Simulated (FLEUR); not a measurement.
# HoBi: a ladder in the Hubbard U

How far do the magnetic results of HoBi hang on the Hubbard U?

Method: PBE with several values of U; all-electron FLAPW, Dirac cores, scalar-relativistic bands, in FLEUR MaX-R8.1.

### 1. The structure

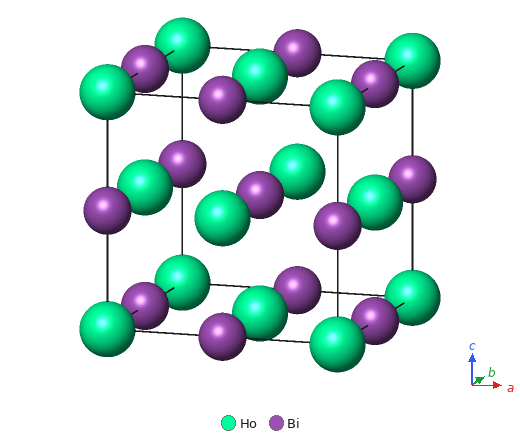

The starting structure, seen slightly off an axis (holmium green, bismuth purple). This picture shows the conventional cell, with its axes. Some periodic images of atoms are drawn too.

### 2. Rung 1 (U = 1 eV, J = 0.7 eV on Ho f), start ferro +

Each rung takes a larger U, to see how far the results hang on a number that is chosen.

The file n_mmp_mat seeds the f occupations with whole cubic orbitals by Hund's first rule, so that the U acts from the first pass. inpgen writes inp.xml from crystal.txt; cutoffs, mixing, functional, smearing and local orbitals are then set in the file. The k list default-1 (kpts.xml, not shown) is a Γ-centred 8×8×8 mesh; where the ranks do not divide the number of points, some are split in two of half the weight.

Contents of inp.xml:

```
<?xml version="1.0" encoding="UTF-8" standalone="no"?>
<fleurInput fleurInputVersion="0.39">
   <comment>
      HoBi
   </comment>
   <calculationSetup>
      <cutoffs Kmax="3.6" Gmax="10.8" GmaxXC="10.8" numbands="0"/>
      <scfLoop itmax="130" minDistance="0.0001" maxIterBroyd="15" imix="Anderson" alpha="0.05" precondParam="0.0" spinf="2.0" sdNocoIR="T"/>
      <coreElectrons ctail="T" frcor="F" kcrel="0" coretail_lmax="0"/>
      <xcFunctional name="pbe" relativisticCorrections="F"/>
      <magnetism jspins="2"/>
      <soc l_soc="F" theta="0.0" phi="0.0" spav="F"/>
      <expertModes spex="0" secvar="F"/>
      <geometryOptimization l_f="F" forcealpha="1.0" forcemix="BFGS" epsdisp="0.00001" epsforce="0.00001"/>
      <ldaU l_linMix="F" mixParam="0.05" spinf="1.0"/>
   </calculationSetup>
   <cell>
      <bzIntegration valenceElectrons="36.0" mode="hist" fermiSmearingEnergy="0.00293995">
         <kPointListSelection listName="default-1"/>
         <xi:include xmlns:xi="http://www.w3.org/2001/XInclude" href="kpts.xml"> </xi:include>
      </bzIntegration>
      <xi:include xmlns:xi="http://www.w3.org/2001/XInclude" href="sym.xml"> </xi:include>
      <bulkLattice scale="1.0">
         <bravaisMatrix>
            <row-1>    0.0000000000000000     5.8846071520043992     5.8846071520043992</row-1>
            <row-2>    5.8846071520043992     0.0000000000000000     5.8846071520043992</row-2>
            <row-3>    5.8846071520043992     5.8846071520043992     0.0000000000000000</row-3>
         </bravaisMatrix>
      </bulkLattice>
   </cell>
   <atomSpecies>
      <species name="Holmium (H4.001" element="Ho" atomicNumber="67">
         <mtSphere radius="2.8" gridPoints="925" logIncrement="0.014"/>
         <atomicCutoffs lmax="10" lnonsphr="8"/>
         <electronConfig flipSpins="F">
            <coreConfig>(1s1/2) (2s1/2) (2p1/2) (2p3/2) (3s1/2) (3p1/2) (3p3/2) (4s1/2) (3d3/2) (3d5/2) (4p1/2) (4p3/2) (4d3/2) (4d5/2)</coreConfig>
            <valenceConfig>(5s1/2) (5p1/2) (5p3/2) (6s1/2) (4f5/2) (4f7/2)</valenceConfig>
            <stateOccupation state="(4f5/2)" spinUp="3.0" spinDown="1.7142857142857"/>
            <stateOccupation state="(4f7/2)" spinUp="4.0" spinDown="2.2857142857143"/>
         </electronConfig>
         <energyParameters s="6" p="6" d="5" f="4"/>
         <ldaU l="3" U="1.0" J="0.7" l_amf="F"/>
         <lo type="SCLO" l="0" n="5" eDeriv="0"/>
         <lo type="SCLO" l="1" n="5" eDeriv="0"/>
      </species>
      <species name="Bismuth (Bi)" element="Bi" atomicNumber="83">
         <mtSphere radius="2.8" gridPoints="925" logIncrement="0.015"/>
         <atomicCutoffs lmax="10" lnonsphr="8"/>
         <electronConfig flipSpins="F">
            <coreConfig>(1s1/2) (2s1/2) (2p1/2) (2p3/2) (3s1/2) (3p1/2) (3p3/2) (4s1/2) (3d3/2) (3d5/2) (4p1/2) (4p3/2) (5s1/2) (4d3/2) (4d5/2) (5p1/2) (5p3/2) (4f5/2) (4f7/2)</coreConfig>
            <valenceConfig>(6s1/2) (5d3/2) (5d5/2) (6p1/2) (6p3/2)</valenceConfig>
            <stateOccupation state="(6p1/2)" spinUp="0.500000" spinDown="0.500000"/>
            <stateOccupation state="(6p3/2)" spinUp="1.000000" spinDown="1.000000"/>
         </electronConfig>
         <energyParameters s="6" p="6" d="6" f="5"/>
         <lo type="SCLO" l="2" n="5" eDeriv="0"/>
      </species>
   </atomSpecies>
   <atomGroups>
      <atomGroup species="Holmium (H4.001">
         <relPos label="                   1">.0000000000 .0000000000 .0000000000</relPos>
         <force calculate="T" relaxXYZ="TTT"/>
      </atomGroup>
      <atomGroup species="Bismuth (Bi)">
         <relPos label="                   2">1.000/2.000 1.000/2.000 1.000/2.000</relPos>
         <force calculate="T" relaxXYZ="TTT"/>
      </atomGroup>
   </atomGroups>
   <output dos="F" band="F" slice="F">
      <bandDOS minEnergy="-.5*Htr" maxEnergy="0.5*Htr" sigma="0.015" storeEVData="T"/>
      <plotting iplot="0" polar="F">
         <plot TwoD="T" vec1="  1.0  0.0  0.0" vec2="  0.0  1.0  0.0" vec3="  0.0  0.0  1.0" zero="  0.0  0.0  0.0" file="plot"/>
      </plotting>
      <moessbauerParams electricFieldGradient="F" isomerShift="F" coreHyperfine="F" valenceHyperfine="F"/>
   </output>
</fleurInput>
```

Contents of crystal.txt:

```
HoBi
&input film=F cartesian=F /
0.00000000000  3.11400000000  3.11400000000
3.11400000000  0.00000000000  3.11400000000
3.11400000000  3.11400000000  0.00000000000
1.8897261246
1.0 1.0 1.0

2
67 0.00000000000  0.00000000000  0.00000000000 : 4.001
83 0.50000000000  0.50000000000  0.50000000000

&kpt div1=8 div2=8 div3=8 gamma=T /
```

On the command line:

```console
> OMP_NUM_THREADS=1 inpgen -f crystal.txt > inpgen.log  # inp.xml is then edited as shown
> OMP_NUM_THREADS=1 mpirun -n 4 fleur_MPI > fleur.log
```

What it wrote:

```text
Welcome to FLEUR        (www.flapw.de)
      MaX-Release 8.1          (www.max-centre.eu)

 ========== k-point set info ==========
 Selected k-point list: default-1
 k-point list type: mesh
 0 x 0 x 0
 Number of k points: 32

 ------------Calculation Setup---------------------------
 Number of MPI-tasks      :            4
 Number of PE/node        :            4
 Number of OMP-threads    :            1
 k-points in parallel     :            4
 pe's per k-point         :            1
 No of k-point loops      :            8
 Eigenvalue solver        :       lapack
 Number of basis functions:          352
 Approximate size of matrices (H+S) per k-point:         0.002 GB
 --------------------------------------------------------
 Iteration:     1   Distance:      61.26103039 me/bohr^3
 Iteration:     2   Distance:      42.47797511 me/bohr^3
 Iteration:     3   Distance:      40.09037089 me/bohr^3
 Iteration:     4   Distance:      91.22835164 me/bohr^3
 Iteration:     5   Distance:     106.63119590 me/bohr^3
 Invalid elements in DFT+U matrix after mixing:
 Reset of history
 Iteration:     6   Distance:     108.48816397 me/bohr^3
 Iteration:     7   Distance:     115.32146911 me/bohr^3
 Iteration:     8   Distance:      59.27909588 me/bohr^3
 Iteration:     9   Distance:      27.80517381 me/bohr^3
 Iteration:    10   Distance:      19.30023799 me/bohr^3
 Iteration:    11   Distance:      18.22231870 me/bohr^3
 Iteration:    12   Distance:      37.19258806 me/bohr^3
 Iteration:    13   Distance:      10.54775180 me/bohr^3
 Iteration:    14   Distance:       9.97275141 me/bohr^3
 Iteration:    15   Distance:       6.56508986 me/bohr^3
 Iteration:    16   Distance:       4.57089738 me/bohr^3
 Iteration:    17   Distance:       4.08640201 me/bohr^3
 Iteration:    18   Distance:       3.42634739 me/bohr^3
 Iteration:    19   Distance:       0.29835909 me/bohr^3
 Iteration:    20   Distance:       0.69757463 me/bohr^3
 Iteration:    21   Distance:       0.28023993 me/bohr^3
 Iteration:    22   Distance:       0.13431830 me/bohr^3
 Iteration:    23   Distance:       0.06105483 me/bohr^3
 Iteration:    24   Distance:       0.01167241 me/bohr^3
 Iteration:    25   Distance:       0.05170648 me/bohr^3
 Iteration:    26   Distance:       0.01844070 me/bohr^3
 Iteration:    27   Distance:       0.01012040 me/bohr^3
 Iteration:    28   Distance:       0.00706486 me/bohr^3
 Iteration:    29   Distance:       0.00291537 me/bohr^3
 Iteration:    30   Distance:       0.00003546 me/bohr^3

 ********************************************************************
 Run finished successfully
 Stop message:
   all done
 ********************************************************************

--- out.xml (last complete iteration) ---
<iteration numberForCurrentRun="   30" overallNumber="   30">
         [... left out ...]
         <bandgap value="0.0009271229" units="eV"/>
         <sumValenceSingleParticleEnergies value="-8.7895826425" units="Htr"/>
         <FermiEnergy value="0.2743422171" units="Htr"/>
         <valenceDensity>
            <mtCharges spin="1">
               <mtCharge atomType="1" total="11.4449974" s="1.0917821" p="3.0145919" d="0.3705678" f="6.9655649"/>
               <mtCharge atomType="2" total="6.7847355" s="0.7730082" p="1.0336640" d="4.9698138" f="0.0063718"/>
            </mtCharges>
            <mtCharges spin="2">
               <mtCharge atomType="1" total="7.7163595" s="1.0863622" p="3.0036754" d="0.3177366" f="3.3060686"/>
               <mtCharge atomType="2" total="6.7951647" s="0.7741369" p="1.0473688" d="4.9664324" f="0.0055535"/>
            </mtCharges>
            <spinDependentCharge spin="1" total="19.8804190" interstitial="1.6506861" mtSpheres="18.2297329"/>
            <spinDependentCharge spin="2" total="16.1195810" interstitial="1.6080568" mtSpheres="14.5115242"/>
            <totalCharge value="36.0000000000"/>
         </valenceDensity>
         [... left out ...]
         <magneticMomentsInMTSpheres units="muBohr">
            <globalMagMoment atomType="1" vec="0.00000   0.00000   3.72864"/>
            <localMagMoment atomType="1" vec="0.00000   0.00000   3.72864"/>
            <globalMagMoment atomType="2" vec="0.00000   0.00000  -0.01043"/>
            <localMagMoment atomType="2" vec="0.00000   0.00000  -0.01043"/>
         </magneticMomentsInMTSpheres>
         [... left out ...]
         <totalEnergy value="   -34210.2148167861" units="Htr">
            <sumOfEigenvalues value="   -21118.5464237939">
               <coreElectrons value="-21109.7568411514"/>
               <valenceElectrons value="-8.7895826425"/>
            </sumOfEigenvalues>
            <densityCoulombPotentialIntegral value="-59385.1424247290"/>
            <densityEffectivePotentialIntegral value="-60262.6479553783"/>
            <chargeDenXCDenIntegral value="-670.7054901613"/>
            <FockExchangeEnergyValence value="0.0000000000"/>
            <FockExchangeEnergyCore value="0.0000000000"/>
         [... left out ...]
            <dftUCorrection value="-0.0829802832"/>
            <tkbTimesEntropy value="0.0018937807"/>
            <freeEnergy value="-34210.2167105668"/>
            <extrapolationTo0K value="-34210.2157636764"/>
         </totalEnergy>
         [... left out ...]
         <ldaUDensityMatrixConvergence>
            <distance spin="1" distance="0.000000"/>
            <distance spin="2" distance="0.000002"/>
         </ldaUDensityMatrixConvergence>
         <densityConvergence units="me/bohr^3">
            <chargeDensity spin="1" distance="0.0000073270"/>
            <chargeDensity spin="2" distance="0.0000338286"/>
            <overallChargeDensity distance="0.0000337410"/>
            <spinDensity distance="0.0000354635"/>
         </densityConvergence>
      </iteration>
```

Wall time 36 s (4 MPI ranks of Arm Neoverse V1, shared host); peak memory 0.28 GiB.

Spin moment in the muffin-tin sphere by atom:

```
atom  spin moment in the muffin-tin sphere (μB)
 Ho1                                       3.73
 Bi2                                      -0.01
```

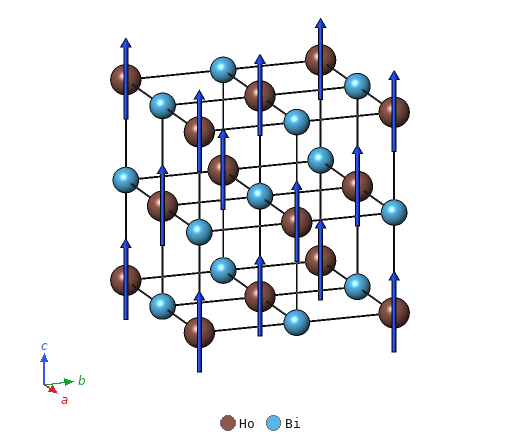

Spin moment in the muffin-tin sphere as arrows, the longest 3.73 μB. Up and down stand for the sign. Arrows give size and sign along the axis of quantisation, drawn up and down the page. Some periodic images of atoms are drawn too.

Numbers from this step:

* free energy: -930907.4205 eV
* program's band gap on this mesh (in a metal only a level spacing): 9.27e-4 eV
* magnetization: 3.761 μB
* final state: ferromagnetic

After 30 cycles the largest moment stands at 3.73 μB.

### 3. Rung 1 (U = 1 eV, J = 0.7 eV on Ho f), start antiferro q=(0,0,1/2) +-

The second start gives the energy difference between the two end states, the quantity that is followed up the ladder. Its q is in fractions of the primitive cell's reciprocal vectors.

The k list default-1 (kpts.xml, not shown) is a Γ-centred 8×8×4 mesh.

inp.xml: that of step 2 with these lines changed.

```diff
@@ -17,3 +17,3 @@
    <cell>
-      <bzIntegration valenceElectrons="36.0" mode="hist" fermiSmearingEnergy="0.00293995">
+      <bzIntegration valenceElectrons="72.0" mode="hist" fermiSmearingEnergy="0.00293995">
          <kPointListSelection listName="default-1"/>
@@ -26,3 +26,3 @@
             <row-2>    5.8846071520043992     0.0000000000000000     5.8846071520043992</row-2>
-            <row-3>    5.8846071520043992     5.8846071520043992     0.0000000000000000</row-3>
+            <row-3>   11.7692143040087984    11.7692143040087984     0.0000000000000000</row-3>
          </bravaisMatrix>
@@ -39,2 +39,16 @@
             <stateOccupation state="(4f7/2)" spinUp="4.0" spinDown="2.2857142857143"/>
+         </electronConfig>
+         <energyParameters s="6" p="6" d="5" f="4"/>
+         <ldaU l="3" U="1.0" J="0.7" l_amf="F"/>
+         <lo type="SCLO" l="0" n="5" eDeriv="0"/>
+         <lo type="SCLO" l="1" n="5" eDeriv="0"/>
+      </species>
+      <species name="Holmium (H-4.001" element="Ho" atomicNumber="67">
+         <mtSphere radius="2.8" gridPoints="925" logIncrement="0.014"/>
+         <atomicCutoffs lmax="10" lnonsphr="8"/>
+         <electronConfig flipSpins="F">
+            <coreConfig>(1s1/2) (2s1/2) (2p1/2) (2p3/2) (3s1/2) (3p1/2) (3p3/2) (4s1/2) (3d3/2) (3d5/2) (4p1/2) (4p3/2) (4d3/2) (4d5/2)</coreConfig>
+            <valenceConfig>(5s1/2) (5p1/2) (5p3/2) (6s1/2) (4f5/2) (4f7/2)</valenceConfig>
+            <stateOccupation state="(4f5/2)" spinUp="1.7142857142857" spinDown="3.0"/>
+            <stateOccupation state="(4f7/2)" spinUp="2.2857142857143" spinDown="4.0"/>
          </electronConfig>
@@ -63,4 +77,9 @@
       </atomGroup>
+      <atomGroup species="Holmium (H-4.001">
+         <relPos label="                   2">.0000000000 .0000000000 1.000/2.000</relPos>
+         <force calculate="T" relaxXYZ="TTT"/>
+      </atomGroup>
       <atomGroup species="Bismuth (Bi)">
-         <relPos label="                   2">1.000/2.000 1.000/2.000 1.000/2.000</relPos>
+         <relPos label="                   3">1.000/2.000 1.000/2.000 1.000/4.000</relPos>
+         <relPos label="                   4">1.000/2.000 1.000/2.000 -1.000/4.000</relPos>
          <force calculate="T" relaxXYZ="TTT"/>
```

Contents of crystal.txt:

```
HoBi
&input film=F cartesian=F /
0.00000000000  3.11400000000  3.11400000000
3.11400000000  0.00000000000  3.11400000000
6.22800000000  6.22800000000  0.00000000000
1.8897261246
1.0 1.0 1.0

4
67 0.00000000000  0.00000000000  0.00000000000 : 4.001
67 0.00000000000  0.00000000000  0.50000000000 : -4.001
83 0.50000000000  0.50000000000  0.25000000000
83 0.50000000000  0.50000000000  0.75000000000

&kpt div1=8 div2=8 div3=4 gamma=T /
```

What it wrote:

```text
[banner, memory and clock lines left out]
Welcome to FLEUR        (www.flapw.de)
      MaX-Release 8.1          (www.max-centre.eu)

 ========== k-point set info ==========
 Selected k-point list: default-1
 k-point list type: mesh
 0 x 0 x 0
 Number of k points: 80

 [... set-up left out ...]
 Iteration:     1   Distance:      60.91415368 me/bohr^3
 Iteration:     2   Distance:      42.41879481 me/bohr^3
 Iteration:     3   Distance:      40.08188853 me/bohr^3
 Iteration:     4   Distance:      95.01036141 me/bohr^3
 Iteration:     5   Distance:     105.74042383 me/bohr^3
 Invalid elements in DFT+U matrix after mixing:
 Reset of history
 Iteration:     6   Distance:     108.42238437 me/bohr^3
 Iteration:     7   Distance:     114.93714079 me/bohr^3
 Iteration:     8   Distance:      51.26783773 me/bohr^3
[... lines left out ...]
[... 110 iterations left out ...]
[... lines left out ...]
 Iteration:   125   Distance:       0.00481506 me/bohr^3
 Iteration:   126   Distance:       0.00479010 me/bohr^3
 Iteration:   127   Distance:       0.00488129 me/bohr^3
 Iteration:   128   Distance:       0.00489673 me/bohr^3
 Iteration:   129   Distance:       0.00498220 me/bohr^3
 Iteration:   130   Distance:       0.00501009 me/bohr^3

 ********************************************************************
 Run finished successfully
 Stop message:
   all done
 ********************************************************************

--- out.xml (last complete iteration) ---
<iteration numberForCurrentRun="  130" overallNumber="  130">
         [... left out ...]
         <bandgap value="0.0005858545" units="eV"/>
         <sumValenceSingleParticleEnergies value="-17.3911129969" units="Htr"/>
         <FermiEnergy value="0.2715190858" units="Htr"/>
         [... left out ...]
         <magneticMomentsInMTSpheres units="muBohr">
            <globalMagMoment atomType="1" vec="0.00000   0.00000   3.69125"/>
            <globalMagMoment atomType="2" vec="0.00000   0.00000  -3.69128"/>
            <globalMagMoment atomType="3" vec="0.00000   0.00000   0.00000"/>
         </magneticMomentsInMTSpheres>
         [... left out ...]
         <totalEnergy value="   -68420.4301265987" units="Htr">
            <sumOfEigenvalues value="   -42236.2709305996">
               <coreElectrons value="-42218.8798176027"/>
               <valenceElectrons value="-17.3911129969"/>
            </sumOfEigenvalues>
         [... left out ...]
            <freeEnergy value="-68420.4338543152"/>
            <extrapolationTo0K value="-68420.4319904570"/>
         </totalEnergy>
         [... left out ...]
         <ldaUDensityMatrixConvergence>
            <distance spin="1" distance="0.000742"/>
            <distance spin="2" distance="0.000749"/>
         </ldaUDensityMatrixConvergence>
         <densityConvergence units="me/bohr^3">
            <chargeDensity spin="1" distance="0.0035645406"/>
            <chargeDensity spin="2" distance="0.0035057763"/>
            <overallChargeDensity distance="0.0049891718"/>
            <spinDensity distance="0.0050100897"/>
         </densityConvergence>
      </iteration>
```

Elapsed: 24 min, on 4 MPI ranks; peak memory 0.6 GiB.

The run stopped without converging, so none of its numbers is a property of the system.

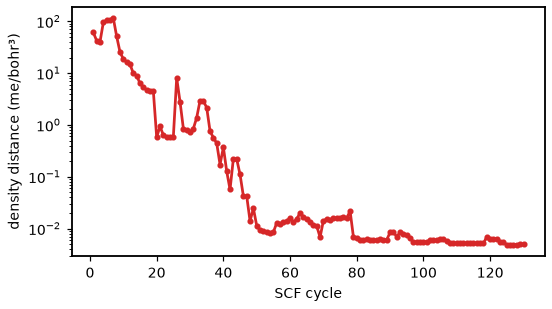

Distance of input and output densities by cycle.

After 130 cycles the density distance stands at 0.0050 me/bohr³, above the threshold of 0.0001.

[end of part 1 of 4]

[Logs and program files are shortened in this print: banners, set-up blocks, solver, clock and traceback lines can be left out without a mark of their own.]

[Logs are printed without paths, hosts, clocks, repeated set-up lines and the standing remarks that a program may print on its own settings, such as how far it seeks lower states.]

[Hosts, paths, dates, database ids (printed as entryN), source tags and the programs' standing remarks are cut or masked in the printed files.]

[Where a cell is said to come from a database of computed structures, the database is the Materials Project.]
